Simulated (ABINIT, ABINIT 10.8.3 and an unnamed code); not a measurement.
**Cs2GeF6 (Fm-3m): one GW calculation in two programs**

At matched settings, how closely do two programs agree for Cs2GeF6 (Fm-3m)?

Method: LDA and many-body steps on it, plane waves, in ABINIT 10.8.3 and the unnamed code.

The database entry behind the starting cell is an old determination (1927), so it need not match the best structure at ambient conditions.

**1. Starting point**

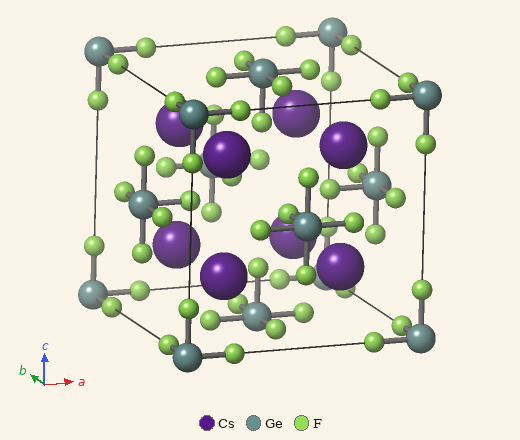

The starting structure, seen slightly off an axis (caesium purple, germanium teal, fluorine green). This picture shows the conventional cell, with its axes. Some periodic images of atoms are drawn too.

As a file:

```cif
data_structure
_symmetry_space_group_name_H-M 'Fm-3m'
_symmetry_Int_Tables_number 225
_cell_length_a 8.9900
_cell_length_b 8.9900
_cell_length_c 8.9900
_cell_angle_alpha 90.000
_cell_angle_beta 90.000
_cell_angle_gamma 90.000
_cell_volume 726.57
loop_
_atom_site_label
_atom_site_type_symbol
_atom_site_symmetry_multiplicity
_atom_site_Wyckoff_symbol
_atom_site_fract_x
_atom_site_fract_y
_atom_site_fract_z
_atom_site_occupancy
Cs1 Cs 8 c 0.25000 0.75000 0.75000 1
Ge1 Ge 4 a 0.00000 0.00000 0.00000 1
F1 F 24 e 0.20000 0.00000 0.00000 1
```

The cell and positions come from the Crystallography Open Database and are kept as given unless a step says otherwise. Spin-orbit coupling is left out unless a step names it.

**2. Empty states on the mesh, 2×2×2 mesh, 325 bands**

This step: ABINIT 10.8.3; DFT, LDA, plane waves, norm-conserving pseudopotentials.

The sums over transitions need many empty states on a uniform mesh; this step solves for them.

Input file run.abi:

```
acell 3*1.0 Angstrom
rprim 
  0.000000000000 4.495000000000 4.495000000000
  4.495000000000 0.000000000000 4.495000000000
  4.495000000000 4.495000000000 0.000000000000
ntypat 3
znucl 55 32 9
natom 9
typat 1 1 2 3 3 3 3 3 3
xred 
  0.250000000000 0.250000000000 0.250000000000
  0.750000000000 0.750000000000 0.750000000000
  0.000000000000 0.000000000000 0.000000000000
  0.800000000000 0.200000000000 0.200000000000
  0.200000000000 0.800000000000 0.200000000000
  0.200000000000 0.800000000000 0.800000000000
  0.800000000000 0.200000000000 0.800000000000
  0.200000000000 0.200000000000 0.800000000000
  0.800000000000 0.800000000000 0.200000000000
pp_dirpath "pseudos"
pseudos "Cs.upf, Ge.upf, F.upf"
ecut 56
ngkpt 2 2 2
nshiftk 1
shiftk 0 0 0
kptopt 1
chksymbreak 0
iscf -2
irdden 1
istwfk *1
nband 325
nbdbuf 28
tolwfr 1e-09
nstep 60
prtvol 0
indata_prefix "in"
outdata_prefix "out"
tmpdata_prefix "tmp"
```

Command:

```console
$ OMP_NUM_THREADS=2 mpirun -n 3 abinit run.abi > log
```

Numbers of over 12 decimals in the logs are rounded to 6 here.

The log of the run:

```text
.Version 10.8.3 of ABINIT. v10.8.2 released Aug 2026.

 Symmetries : space group Fm -3 m (#225); Bravais cF (face-center cubic)
[... echo of the input left out ...]
== DATASET  1 ==================================================================
-   mpi_nproc: 3, omp_nthreads: 2 (-1 if OMP is not activated)

--- !DatasetInfo
iteration_state: {dtset: 1, }
dimensions: {natom: 9, nkpt: 3, mband: 325, nsppol: 1, nspinor: 1, nspden: 1, mpw: 24628, }
cutoff_energies: {ecut:  56.0, pawecutdg:  -1.0, }
[...]
2.55269    2.58636    2.58637    2.58637    2.59586    2.59586    2.59586    2.59849
   2.59971    2.59972    2.59972    2.61604    2.61605    2.61606    2.62852    2.62855
   2.62860    2.63101    2.63106    2.66983    2.67110
 prteigrs : prtvol=0 or 1, do not print more k-points.

== END DATASET(S) ==============================================================
================================================================================

 -outvars: echo values of variables after computation  --------
            nband         325
             nkpt           3
          spgroup         225
 [... the other variables as echoed above ...]

 Calculation completed.
```

It took 8.5 min on 3 MPI ranks of Intel Xeon Platinum 8375C at 2.90GHz (Ice Lake), shared host; peak memory 0.94 GiB; 41 min of CPU time.

This step gave:

- gap: 6.312 eV
- k of the valence top: 0, 0, 0
- k of the conduction bottom: 0, 0, 0
- least direct gap: 6.312 eV
- k points computed: 3
- lowest point of the top converged band, above the valence top: 69.5931 eV

On this mesh the gap is 6.312 eV.

The density comes from a self-consistent run that is not shown.

**3. Screening, 2×2×2 mesh, 145 bands, screening to 141.5 eV**

The RPA dielectric matrix is built and inverted for each q.

This step: RPA screening on LDA, plane waves, norm-conserving pseudopotentials.

Changes to run.abi since step 2:

```diff
@@ -27,10 +27,11 @@
 chksymbreak 0
-iscf -2
-irdden 1
 istwfk *1
-nband 325
-nbdbuf 28
-tolwfr 1e-09
-nstep 60
-prtvol 0
+occopt 1
+irdwfk 1
+optdriver 3
+nband 145
+ecuteps 5.2
+inclvkb 2
+awtr 1
+symchi 1
 indata_prefix "in"
```

Command:

```console
$ OMP_NUM_THREADS=1 mpirun -n 8 abinit run.abi > log
```

The log of the run:

```text
.Version 10.8.3 of ABINIT. v10.8.2 released Aug 2026.

 Symmetries : space group Fm -3 m (#225); Bravais cF (face-center cubic)
[... echo of the input left out ...]
== DATASET  1 ==================================================================
-   mpi_nproc: 8, omp_nthreads: 1 (-1 if OMP is not activated)

--- !DatasetInfo
iteration_state: {dtset: 1, }
dimensions: {natom: 9, nkpt: 3, mband: 145, nsppol: 1, nspinor: 1, nspden: 1, mpw: 24628, }
cutoff_energies: {ecut:  56.0, pawecutdg:  -1.0, }
electrons: {nelect:   8.20000000E+01, charge:   0.00000000E+00, occopt:   1.00000000E+00, tsmear:   1.00000000E-02, }

 SCREENING: Calculation of the susceptibility and dielectric matrices

 Based on a program developped by R.W. Godby, V. Olevano, G. Onida, and L. Reining.
 Incorporated in ABINIT by V. Olevano, G.-M. Rignanese, and M. Torrent.
.Using double precision arithmetic ; gwpc =  8

[... cell and pseudopotentials left out ...]
--------------------------------------------------------------------------------

 ==== K-mesh for the wavefunctions ====
 Number of points in the irreducible wedge :     3
[... list of points left out ...]
 Together with 48 symmetry operations and time-reversal symmetry
 yields     8 points in the full Brillouin Zone.

 ==== Q-mesh for the screening function ====
 Number of points in the irreducible wedge :     3
[... list of points left out ...]
 Together with 48 symmetry operations and time-reversal symmetry
 yields     8 points in the full Brillouin Zone.

 setmesh: FFT mesh size selected  =    54x   54x   54
          total number of points  =       157464

 vcoul_init : cutoff-mode = AUXILIARY_FUNCTION
 q-points for optical limit:   1
     1)      0.000010    0.000020    0.000030

- screening: taking advantage of time-reversal symmetry
- Maximum band index for partially occupied states nbvw = 41
- Remaining bands to be divided among processors   nbcw = 104
- Number of bands treated by each node ~13

 Number of electrons calculated from density =   82.0000; Expected =   82.0000
 average of density, n =  0.066896
 r_s =    1.5282
 omega_plasma =   24.9491 [eV]

 calculating chi0 at frequencies [eV] :
  1    0.000000E+00    0.000000E+00
  2    0.000000E+00    2.494909E+01

--------------------------------------------------------------------------------
  q-point number  1        q = ( 0.000000, 0.000000, 0.000000) [r.l.u.]
--------------------------------------------------------------------------------
[... chi0 elements left out ...]
 For q-point:  0.000010 0.000020 0.000030
  dielectric constant =   2.0121
  dielectric constant without local fields =   2.2979

  Average fulfillment of the sum rule on Im[epsilon] for q-point    1 :     33.15  [%]
[... wings left out ...]
  q-point number  2        q = ( 0.500000, 0.000000, 0.000000) [r.l.u.]
--------------------------------------------------------------------------------
[... chi0 elements left out ...]
  Average fulfillment of the sum rule on Im[epsilon] for q-point    2 :     37.98  [%]

 [... 1 further q-points ...]
```

Run time: 1.8 min. Hardware: 8 MPI ranks; peak memory 8.6 GiB.

This step gave:

```
ε∞ with local fields, on this mesh, along the program's q direction : 2.012
the same without local fields                                       : 2.298
plasma frequency                                                    : 24.95 eV
plane waves in the screening matrix                                 : 725
```

Local fields lower ε∞ by 12 %. On a Γ-centred mesh this coarse the value itself is usually too large, while a short band sum pulls it down.

**4. ABINIT, norm-conserving, Godby-Needs plasmon pole**

The self-energy is evaluated for the states that the input lists, and the levels follow from it, in one-shot runs by the linearised quasiparticle equation.

This step: G0W0 on LDA, plane waves, norm-conserving pseudopotentials.

Changes to run.abi since step 3:

```diff
@@ -30,8 +30,15 @@
 irdwfk 1
-optdriver 3
+optdriver 4
 nband 145
+gwcalctyp 0
+ecutsigx 56
+symsigma 1
+nkptgw 1
+kptgw 
+  0.0000000000 0.0000000000 0.0000000000
+bdgw 
+  39 44
 ecuteps 5.2
-inclvkb 2
-awtr 1
-symchi 1
+irdscr 1
+ppmodel 1
 indata_prefix "in"
```

The log of the run:

```text
.Version 10.8.3 of ABINIT. v10.8.2 released Aug 2026.

 Symmetries : space group Fm -3 m (#225); Bravais cF (face-center cubic)
[... echo of the input left out ...]
== DATASET  1 ==================================================================
-   mpi_nproc: 8, omp_nthreads: 1 (-1 if OMP is not activated)

--- !DatasetInfo
iteration_state: {dtset: 1, }
dimensions: {natom: 9, nkpt: 3, mband: 145, nsppol: 1, nspinor: 1, nspden: 1, mpw: 24628, }
cutoff_energies: {ecut:  56.0, pawecutdg:  -1.0, }
electrons: {nelect:   8.20000000E+01, charge:   0.00000000E+00, occopt:   1.00000000E+00, tsmear:   1.00000000E-02, }

 SIGMA: Calculation of the GW corrections

 Based on a program developped by R.W. Godby, V. Olevano, G. Onida, and L. Reining.
 Incorporated in ABINIT by V. Olevano, G.-M. Rignanese, and M. Torrent.
.Using double precision arithmetic ; gwpc =  8

[... cell and pseudopotentials left out ...]
--------------------------------------------------------------------------------

 ==== K-mesh for the wavefunctions ====
 Number of points in the irreducible wedge :     3
[... list of points left out ...]
 Together with 48 symmetry operations and time-reversal symmetry
 yields     8 points in the full Brillouin Zone.

 ==== Q-mesh for screening function ====
 Number of points in the irreducible wedge :     3
[... list of points left out ...]
 Together with 48 symmetry operations and time-reversal symmetry
 yields     8 points in the full Brillouin Zone.

 vcoul_init : cutoff-mode = AUXILIARY_FUNCTION
 q-points for optical limit:   1
     1)      0.000010    0.000020    0.000030
 setmesh: FFT mesh size selected  =    81x   81x   81
          total number of points  =       531441

 Number of electrons calculated from density =   82.0000; Expected =   82.0000
 average of density, n =  0.066896
 r_s =    1.5282
 omega_plasma =   24.9491 [eV]

 === KS Band Gaps ===
  >>>> For spin  1
   Minimum direct gap =   6.3124 [eV], located at k-point      :   0.0000  0.0000  0.0000
   Fundamental gap    =   6.3124 [eV], Top of valence bands at :   0.0000  0.0000  0.0000
                                       Bottom of conduction at :   0.0000  0.0000  0.0000
 SIGMA fundamental parameters:
 PLASMON POLE MODEL  1
 number of plane-waves for SigmaX                24357
 number of plane-waves for SigmaC and W            725
 number of plane-waves for wavefunctions         24357
 number of bands                                   145
 number of independent spin polarizations            1
 number of spinorial components                      1
 number of k-points in IBZ                           3
 number of q-points in IBZ                           3
 number of symmetry operations                      48
 number of k-points in BZ                            8
 number of q-points in BZ                            8
 number of frequencies for dSigma/dE                 9
 frequency step for dSigma/dE [eV]                0.25
 number of omega for Sigma on real axis              0
 max omega for Sigma on real axis  [eV]           0.00
 zcut for avoiding poles [eV]                     0.10

 EPSILON^-1 parameters (SCR file):
 dimension of the eps^-1 matrix on file            725
 dimension of the eps^-1 matrix used               725
 number of plane-waves for wavefunctions         24357
 number of bands                                   145
 number of q-points in IBZ                           3
 number of frequencies                               2
 number of real frequencies                          1
 number of imag frequencies                          1

 matrix elements of self-energy operator (all in [eV])

 Perturbative Calculation

--- !SelfEnergy_ee
iteration_state: {dtset: 1, }
kpoint     : [   0.000,    0.000,    0.000, ]
spin       : 1
KS_gap     :    6.312
QP_gap     :   10.511
Delta_QP_KS:    4.199
data: !SigmaeeData |
     Band     E0 <VxcDFT>   SigX SigC(E0)      Z dSigC/dE  Sig(E)    E-E0       E
       39  -1.490 -22.553 -30.168   5.391   0.805  -0.241 -24.344  -1.791  -3.281
       40  -1.490 -22.553 -30.168   5.391   0.805  -0.241 -24.344  -1.791  -3.281
       41  -1.490 -22.553 -30.168   5.391   0.805  -0.241 -24.344  -1.791  -3.281
       42   4.822 -12.263  -7.488  -2.063   0.888  -0.126  -9.855   2.408   7.230
       43   7.199  -8.399  -3.707  -2.360   0.895  -0.118  -6.313   2.087   9.286
       44   7.199  -8.399  -3.707  -2.360   0.895  -0.118  -6.313   2.087   9.286

== END DATASET(S) ==============================================================
================================================================================

 -outvars: echo values of variables after computation  --------
           etotal      0.0000000000E+00
            nband         145
             nkpt           3
          spgroup         225
 [... the other variables as echoed above ...]

 Calculation completed.
```

Run time: 21 s. Hardware: 8 MPI ranks; peak memory 4.9 GiB; 2.8 min of CPU time.

Numbers from this step:

* G0W0 gap on the points computed: 10.51 eV
* starting gap on the mesh: 6.312 eV
* k of the valence top: 0, 0, 0
* k of the conduction bottom: 0, 0, 0
* Z at the valence top: 0.805
* Z at the conduction bottom: 0.888
* least direct G0W0 gap on the computed points: 10.51 eV

The gap on the mesh goes from 6.31 eV to 10.51 eV, a correction of +4.20 eV.

**5. Screening, 2×2×2 mesh, 145 bands, screening to 141.5 eV**

This step: RPA screening on LDA, plane waves, norm-conserving pseudopotentials.

Changes to run.abi since step 4:

```diff
@@ -30,15 +30,13 @@
 irdwfk 1
-optdriver 4
+optdriver 3
 nband 145
-gwcalctyp 0
-ecutsigx 56
-symsigma 1
-nkptgw 1
-kptgw 
-  0.0000000000 0.0000000000 0.0000000000
-bdgw 
-  39 44
 ecuteps 5.2
-irdscr 1
-ppmodel 1
+inclvkb 2
+awtr 1
+symchi 1
+gwcalctyp 2
+nfreqre 16
+freqremax 40 eV
+nfreqim 8
+spmeth 0
 indata_prefix "in"
```

The log of the run:

```text
.Version 10.8.3 of ABINIT. v10.8.2 released Aug 2026.

 Symmetries : space group Fm -3 m (#225); Bravais cF (face-center cubic)
[... echo of the input left out ...]
== DATASET  1 ==================================================================
-   mpi_nproc: 8, omp_nthreads: 1 (-1 if OMP is not activated)

--- !DatasetInfo
iteration_state: {dtset: 1, }
dimensions: {natom: 9, nkpt: 3, mband: 145, nsppol: 1, nspinor: 1, nspden: 1, mpw: 24628, }
cutoff_energies: {ecut:  56.0, pawecutdg:  -1.0, }
electrons: {nelect:   8.20000000E+01, charge:   0.00000000E+00, occopt:   1.00000000E+00, tsmear:   1.00000000E-02, }

 SCREENING: Calculation of the susceptibility and dielectric matrices

 Based on a program developped by R.W. Godby, V. Olevano, G. Onida, and L. Reining.
 Incorporated in ABINIT by V. Olevano, G.-M. Rignanese, and M. Torrent.
.Using double precision arithmetic ; gwpc =  8

[... cell and pseudopotentials left out ...]
--------------------------------------------------------------------------------

 ==== K-mesh for the wavefunctions ====
 Number of points in the irreducible wedge :     3
[... list of points left out ...]
 Together with 48 symmetry operations and time-reversal symmetry
 yields     8 points in the full Brillouin Zone.

 ==== Q-mesh for the screening function ====
 Number of points in the irreducible wedge :     3
[... list of points left out ...]
 Together with 48 symmetry operations and time-reversal symmetry
 yields     8 points in the full Brillouin Zone.

 setmesh: FFT mesh size selected  =    54x   54x   54
          total number of points  =       157464

 vcoul_init : cutoff-mode = AUXILIARY_FUNCTION
 q-points for optical limit:   1
     1)      0.000010    0.000020    0.000030

- screening: taking advantage of time-reversal symmetry
- Maximum band index for partially occupied states nbvw = 41
- Remaining bands to be divided among processors   nbcw = 104
- Number of bands treated by each node ~13

 Number of electrons calculated from density =   82.0000; Expected =   82.0000
 average of density, n =  0.066896
 r_s =    1.5282
 omega_plasma =   24.9491 [eV]

 calculating chi0 at frequencies [eV] :
  1    0.000000E+00    0.000000E+00
  2    2.666667E+00    0.000000E+00
  3    5.333333E+00    0.000000E+00
[...]
23    0.000000E+00    6.354099E+01
 24    0.000000E+00    8.946640E+01

--------------------------------------------------------------------------------
  q-point number  1        q = ( 0.000000, 0.000000, 0.000000) [r.l.u.]
--------------------------------------------------------------------------------
[... chi0 elements left out ...]
  [... further frequencies ...]

 No. of calculated frequencies >  15, stop printing
 For q-point:  0.000010 0.000020 0.000030
  dielectric constant =   2.0121
  dielectric constant without local fields =   2.2979

  Average fulfillment of the sum rule on Im[epsilon] for q-point    1 :     33.15  [%]
[... wings left out ...]
  q-point number  2        q = ( 0.500000, 0.000000, 0.000000) [r.l.u.]
--------------------------------------------------------------------------------
[... chi0 elements left out ...]
  [... further frequencies ...]

 No. of calculated frequencies >  15, stop printing
  Average fulfillment of the sum rule on Im[epsilon] for q-point    2 :     37.98  [%]

 [... 1 further q-points ...]
```

Wall time 6.3 min (8 MPI ranks); peak memory 10 GiB; 50 min of CPU time.

Numbers from this step:

- ε∞ with local fields, on this mesh, along the program's q direction: 2.012
- the same without local fields: 2.298
- plasma frequency: 24.95 eV
- plane waves in the screening matrix: 725

(Continued in part 2 of 2.)

[Paths, hosts, dates, memory and timing lines, banners, echoed tables and standing remarks are left out of the program output.]

[Logs are printed without paths, hosts, clocks, repeated set-up lines and the standing remarks that a program may print on its own settings, such as how far it seeks lower states.]

[Runs of the session that timed out or met a known fault of the program may be left out.]

[Hosts, paths, dates, database ids (printed as entryN), source tags and the programs' standing remarks are cut or masked in the printed files.]

[G0W0 gaps are taken among the corrected bands and points alone; a level outside them can change the order at an edge.]

[Where the unnamed code stands beside ABINIT at settings called matched, ABINIT's density can come from a denser mesh and the files from another edition; pairs whose starting gaps differed by over 0.03 eV were left out, so agreement reads better than it is.]
